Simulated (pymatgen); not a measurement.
# Which cubic lattice, and how large?

The plot shows the powder lines of a cubic crystal, for X-rays of 1.39222 Å. The first seven lines stand at 2θ = 32.42°, 37.61°, 54.25°, 64.63°, 67.89°, 80.30° and 89.27°. What is the lattice, and how long is the edge of its cell?

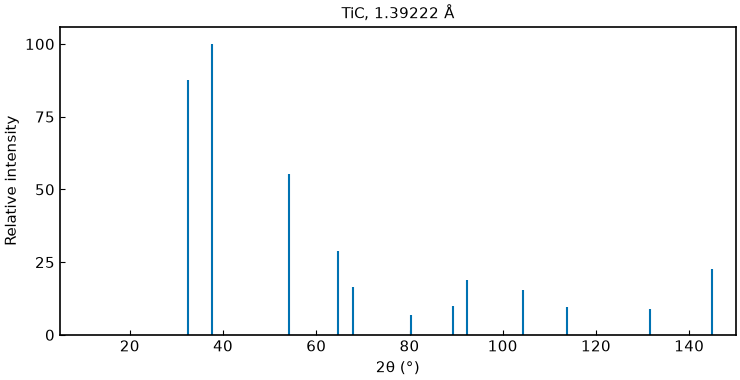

## Working

For a cubic cell sin² θ = λ²(h² + k² + l²)/(4a²), so the values of sin² θ stand to each other as sums of three squares. Divided by the first they become whole only when multiplied by 3:

| 2θ (°) | sin² θ | ratio to the first | × 3 | hkl | a (Å) |
| --- | --- | --- | --- | --- | --- |
| 32.42 | 0.07793 | 1.000 | 3 | 111 | 4.319 |
| 37.61 | 0.10391 | 1.333 | 4 | 200 | 4.319 |
| 54.25 | 0.20788 | 2.667 | 8 | 220 | 4.318 |
| 64.63 | 0.28577 | 3.667 | 11 | 311 | 4.319 |
| 67.89 | 0.31181 | 4.001 | 12 | 222 | 4.318 |
| 80.30 | 0.41576 | 5.335 | 16 | 400 | 4.318 |
| 89.27 | 0.49363 | 6.334 | 19 | 331 | 4.319 |

The sums 3, 4, 8, 11, 12, 16, 19 belong to indices that are all even or all odd ((111), (200), (220), (311), (222), (400), (331)), which marks a face-centred lattice. Each line then gives a = λ√(h² + k² + l²)/(2 sin θ); the mean is 4.319 Å. The pattern is a simulation for TiC, whose cell in it measures 4.319 Å. Lines under 1 % of the strongest are left out.

Measured cost: 2.8 s on 1 thread of Arm Neoverse N1, shared host (pymatgen, X-ray powder pattern, TiC).
